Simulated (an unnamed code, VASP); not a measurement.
# VN: VASP beside the unnamed code

One calculation is typed for both programs; each brings its own data sets and cutoff. How far apart do they land?

Main program and level: unnamed code; plane waves, with VASP 6.6.1 beside it; relaxation of cell and atoms at PBE.

### Step 1. The starting structure

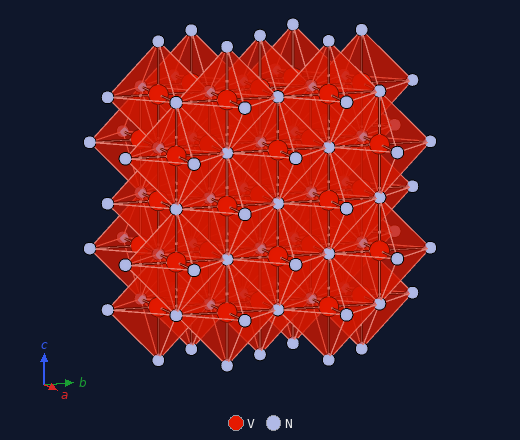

The cell as given, slightly off an axis (vanadium red, nitrogen light blue). 1×2×2 cells are drawn. This picture shows the conventional cell, with its axes. Some periodic images of atoms are drawn too.

### Step 2. VASP: relaxation of cell and atoms, PBE

The relaxed volume is the usual yardstick between codes: its relative difference is about their pressure difference at one cell divided by the bulk modulus.

Lines of VASP's logs that name or quote its potential files are left out.

File INCAR:

```
SYSTEM = VN
PREC = Accurate
ENCUT = 560
EDIFF = 1E-06
NELM = 100
ISMEAR = -1
SIGMA = 0.05
LREAL = .FALSE.
ALGO = Normal
GGA = PE
NBANDS = 16
ISPIN = 2
MAGMOM = 2 0
LMAXMIX = 4
LORBIT = 11
LWAVE = .FALSE.
LCHARG = .FALSE.
KPAR = 2
IBRION = 2
NSW = 60
ISIF = 3
EDIFFG = -0.01
```

File POSCAR:

```
VN
1.0
    0.0000000000      2.0664000000      2.0664000000
    2.0664000000      0.0000000000      2.0664000000
    2.0664000000      2.0664000000      0.0000000000
V N
1 1
Direct
    0.5000000000      0.5000000000      0.5000000000
    0.0000000000      0.0000000000      0.0000000000
```

File KPOINTS:

```
Automatic mesh
0
Gamma
9 9 9
0 0 0
```

The projector-augmented-wave data sets are V_sv and N (PBE family, release 64).

The run is started by

```console
> mpirun -np 2 vasp_std
```

Numbers of over 12 decimals in the logs are rounded to 6 here.

Log:

```text
[banner, memory and clock lines left out]
running    2 mpi-ranks, on    1 nodes
 distrk:  each k-point on    1 cores,    2 groups
 distr:  one band on    1 cores,    1 groups

 POSCAR found type information on POSCAR V N
 POSCAR found :  2 types and       2 ions
 LDA part: xc-table for (Slater+PW92), standard interpolation
 POSCAR, INCAR and KPOINTS ok, starting setup
 FFT: planning ... GRIDC
 FFT: planning ... GRID_SOFT
 FFT: planning ... GRID
 WAVECAR not read
 entering main loop
       N       E                     dE             d eps       ncg     rms          rms(c)
DAV:   1     0.162895530614E+03    0.16290E+03   -0.11637E+04  2256   0.139E+03
DAV:   2    -0.188799678411E+02   -0.18178E+03   -0.17349E+03  2448   0.391E+02
DAV:   3    -0.240815199416E+02   -0.52016E+01   -0.51579E+01  2424   0.724E+01
DAV:   4    -0.241126983160E+02   -0.31178E-01   -0.31174E-01  2776   0.598E+00
DAV:   5    -0.241129220841E+02   -0.22377E-03   -0.22377E-03  2408   0.491E-01    0.304E+01
DAV:   6    -0.203370071593E+02    0.37759E+01   -0.21534E+01  2824   0.585E+01    0.987E+00
DAV:   7    -0.194672114949E+02    0.86980E+00   -0.65527E+00  2568   0.289E+01    0.966E+00
DAV:   8    -0.193060203283E+02    0.16119E+00   -0.67583E-01  2264   0.105E+01    0.178E+00
DAV:   9    -0.193021862974E+02    0.38340E-02   -0.32506E-02  2304   0.208E+00    0.740E-01
DAV:  10    -0.193009627995E+02    0.12235E-02   -0.52352E-03  2432   0.855E-01    0.300E-01
DAV:  11    -0.193004375758E+02    0.52522E-03   -0.12482E-03  2392   0.439E-01    0.139E-01
DAV:  12    -0.193004051732E+02    0.32403E-04   -0.27416E-04  2280   0.195E-01    0.375E-02
DAV:  13    -0.193004054026E+02   -0.22946E-06   -0.10249E-05  2264   0.328E-02    0.167E-02
DAV:  14    -0.193004061934E+02   -0.79073E-06   -0.61616E-07  1640   0.846E-03
   1 F= -.19300406E+02 E0= -.19291616E+02  d E =-.193004E+02  mag=     0.0545
 curvature:   0.00 expect dE= 0.000E+00 dE for cont linesearch  0.000E+00
 trial: gam= 0.00000 g(F)=  0.961E-60 g(S)=  0.705E-02 ort = 0.000E+00 (trialstep = 0.100E+01)
 search vector abs. value=  0.705E-02
 bond charge predicted
       N       E                     dE             d eps       ncg     rms          rms(c)
DAV:   1    -0.194102699990E+02   -0.10986E+00   -0.21298E+00  2240   0.204E+01    0.422E+00
DAV:   2    -0.193304300375E+02    0.79840E-01   -0.47578E-01  2240   0.938E+00    0.134E+00
DAV:   3    -0.193023458217E+02    0.28084E-01   -0.72141E-02  2800   0.315E+00    0.635E-01
DAV:   4    -0.192986480841E+02    0.36977E-02   -0.15948E-02  2240   0.153E+00    0.291E-01
DAV:   5    -0.192985197664E+02    0.12832E-03   -0.86653E-04  2272   0.393E-01    0.920E-02
DAV:   6    -0.192984716612E+02    0.48105E-04   -0.15671E-04  2408   0.143E-01    0.145E-02
DAV:   7    -0.192984713670E+02    0.29415E-06   -0.40880E-06  2240   0.217E-02
   2 F= -.19298471E+02 E0= -.19289773E+02  d E =0.193483E-02  mag=     0.0317
 trial-energy change:    0.001935  1 .order    0.001821   -0.007045    0.010688
 step:   0.3882(harm=  0.3973)  dis= 0.00000  next Energy=   -19.301767 (dE=-0.136E-02)
 bond charge predicted
       N       E                     dE             d eps       ncg     rms          rms(c)
DAV:   1    -0.193445413211E+02   -0.46070E-01   -0.80993E-01  2240   0.128E+01    0.258E+00
DAV:   2    -0.193175080993E+02    0.27033E-01   -0.20511E-01  2240   0.615E+00    0.923E-01
DAV:   3    -0.193029825587E+02    0.14526E-01   -0.31972E-02  2784   0.214E+00    0.373E-01
DAV:   4    -0.193018226749E+02    0.11599E-02   -0.53815E-03  2248   0.828E-01    0.154E-01
DAV:   5    -0.193017798351E+02    0.42840E-04   -0.29961E-04  2288   0.202E-01    0.464E-02
DAV:   6    -0.193017454655E+02    0.34370E-04   -0.69156E-05  2440   0.888E-02    0.199E-02
DAV:   7    -0.193017462449E+02   -0.77936E-06   -0.62207E-06  2256   0.228E-02
   3 F= -.19301746E+02 E0= -.19292940E+02  d E =-.134005E-02  mag=     0.0348
 curvature:  -0.20 expect dE=-0.298E-06 dE for cont linesearch -0.298E-06
 trial: gam= 0.00000 g(F)=  0.409E-59 g(S)=  0.150E-05 ort =-0.103E-03 (trialstep = 0.878E+00)
 search vector abs. value=  0.150E-05
 reached required accuracy - stopping structural energy minimisation
```

From OUTCAR (step 2):

```text
ion  position               nearest neighbor table
   1  0.500  0.500  0.500-   2 2.07   2 2.07   2 2.07   2 2.07   2 2.07   2 2.07
   2  0.000  0.000  0.000-   1 2.07   1 2.07   1 2.07   1 2.07   1 2.07   1 2.07

  LATTYP: Found a face centered cubic cell.
 ALAT       =     4.1328000000

 Subroutine GETGRP returns: Found 48 space group operations
 (whereof 48 operations were pure point group operations)

The static configuration has the point symmetry O_h .

 Found     35 irreducible k-points:

   k-points           NKPTS =     35   k-points in BZ     NKDIM =     35   number of bands    NBANDS=     16

   dimension x,y,z NGX =    24 NGY =   24 NGZ =   24
   dimension x,y,z NGXF=    48 NGYF=   48 NGZF=   48

   ENCUT  =  560.0 eV  41.16 Ry    6.42 a.u.   5.64  5.64  5.64*2*pi/ulx,y,z

   NELECT =      18.0000    total number of electrons

 k-points in reciprocal lattice and weights: Automatic mesh
   0.00000000  0.00000000  0.00000000       0.001
   0.11111111  0.00000000  0.00000000       0.011
   0.22222222  0.00000000  0.00000000       0.011
   0.33333333  0.00000000  0.00000000       0.011
   0.44444444  0.00000000  0.00000000       0.011
   0.11111111  0.11111111  0.00000000       0.008
   0.22222222  0.11111111  0.00000000       0.033
   0.33333333  0.11111111  0.00000000       0.033
   0.44444444  0.11111111  0.00000000       0.033
[...]
-0.33333333  0.44444444  0.11111111       0.033
  -0.33333333  0.44444444  0.22222222       0.033

 average (electrostatic) potential at core
       1 -69.7327       2 -58.0466

 E-fermi :  11.9076

 spin component 1
 k-point     1 :       0.0000    0.0000    0.0000
  band No.  band energies     occupation
    ...
      9      10.4200      1.00000
     10      10.4200      1.00000
     11      10.4200      1.00000
     12      11.4744      0.99983
     13      11.4744      0.99983
     14      17.9527      0.00000
     15      25.9975      0.00000
     16      31.8356      0.00000

 k-point     2 :       0.1111    0.0000    0.0000
  band No.  band energies     occupation
    ...
      7       8.6657      1.00000
      8       8.6657      1.00000
      9      10.7195      1.00000
     10      10.7195      1.00000
     11      11.1366      1.00000
     12      12.6335      0.00000
     13      12.6335      0.00000
     14      18.5642      0.00000
     15      25.8670      0.00000
     16      31.5130      0.00000

 k-point     3 :       0.2222    0.0000    0.0000
  band No.  band energies     occupation
    ...
      7       7.3697      1.00000
      8       7.3697      1.00000
      9      11.2771      1.00000
     10      11.2771      1.00000
     11      11.7904      0.91243
     12      14.3768      0.00000
     13      14.3768      0.00000
     14      19.6192      0.00000
     15      25.1947      0.00000
     16      30.1783      0.00000

 k-point     4 :       0.3333    0.0000    0.0000
  band No.  band energies     occupation
    ...
      4     -27.1571      1.00000
      5      -4.1456      1.00000
      6       4.4879      1.00000
      7       6.4296      1.00000
      8       6.4296      1.00000
      9      11.9673      0.23251
     10      11.9673      0.23251
     11      12.5327      0.00000
     12      15.8976      0.00000
     13      15.8976      0.00000
    ...

 k-point     5 :       0.4444    0.0000    0.0000
  band No.  band energies     occupation
    ...
      4     -27.1673      1.00000
      5      -3.3963      1.00000
      6       3.2538      1.00000
      7       5.9419      1.00000
      8       5.9419      1.00000
      9      12.4691      0.00001
     10      12.4691      0.00001
     11      13.2797      0.00000
     12      16.8214      0.00000
     13      16.8214      0.00000
    ...

 k-point     6 :       0.1111    0.1111    0.0000
  band No.  band energies     occupation
    ...
      8       8.9253      1.00000
      9      10.0994      1.00000
     10      11.5308      0.99947
     11      11.5308      0.99947
     12      11.5813      0.99854
     13      13.2492      0.00000
     14      18.8526      0.00000
     15      25.9567      0.00000
     16      31.0122      0.00000

  Total        0.0045522      0.0045522      0.0045522      0.0000000     -0.0000000      0.0000000
  in kB        0.4169395      0.4169395      0.4169395      0.0000000     -0.0000000      0.0000000
  external PRESSURE =       0.4169395 kB  Pullay stress =       0.0000000 kB

  energy-cutoff  :      560.00
  volume of cell :       17.49
      direct lattice vectors                 reciprocal lattice vectors
     0.000000000  2.060363069  2.060363069    -0.242675676  0.242675676  0.242675676
     2.060363069 -0.000000000  2.060363069     0.242675676 -0.242675676  0.242675676
     2.060363069  2.060363069  0.000000000     0.242675676  0.242675676 -0.242675676

 POSITION                                       TOTAL-FORCE (eV/Angst)
 -----------------------------------------------------------------------------------
      2.06036      2.06036      2.06036        -0.000000      0.000000      0.000000
      0.00000      0.00000      0.00000         0.000000     -0.000000     -0.000000
 -----------------------------------------------------------------------------------
    total drift:                                0.000000     -0.000000      0.000000

  FREE ENERGIE OF THE ION-ELECTRON SYSTEM (eV)
  ---------------------------------------------------
  free  energy   TOTEN  =       -19.3017462449 eV

  energy  without entropy=      -19.2841343323  energy(sigma->0) =      -19.29294029

 reached required accuracy - stopping structural energy minimisation

 total charge
# of ion       s       p       d       tot
------------------------------------------
    1        2.239   6.278   3.147  11.665
    2        1.244   2.512   0.000   3.756
--------------------------------------------------
tot          3.483   8.790   3.147  15.421

 magnetization (x)
# of ion       s       p       d       tot
------------------------------------------
    1        0.000   0.000   0.032   0.033
    2        0.000  -0.000   0.000  -0.000
--------------------------------------------------
tot          0.000  -0.000   0.032   0.033

[... 6 further parts left out ...]
```

CONTCAR:

```
VN
   1.00000000000000
     0.0000000000000000    2.0603630691457995    2.0603630691457995
     2.0603630691457995   -0.0000000000000000    2.0603630691457995
     2.0603630691457995    2.0603630691457995    0.0000000000000000
  V               N
     1     1
Direct
     0.5000000000000000    0.5000000000000000    0.5000000000000000
     0.0000000000000000    0.0000000000000000    0.0000000000000000
```

[end of part 1 of 2]

[Lines on the potential files, build, host, timing and source positions are cut from VASP's logs without a mark.]

[Logs are printed without paths, hosts, clocks, repeated set-up lines and the standing remarks that a program may print on its own settings, such as how far it seeks lower states.]

[Hosts, paths, dates, database ids (printed as entryN), source tags and the programs' standing remarks are cut or masked in the printed files.]
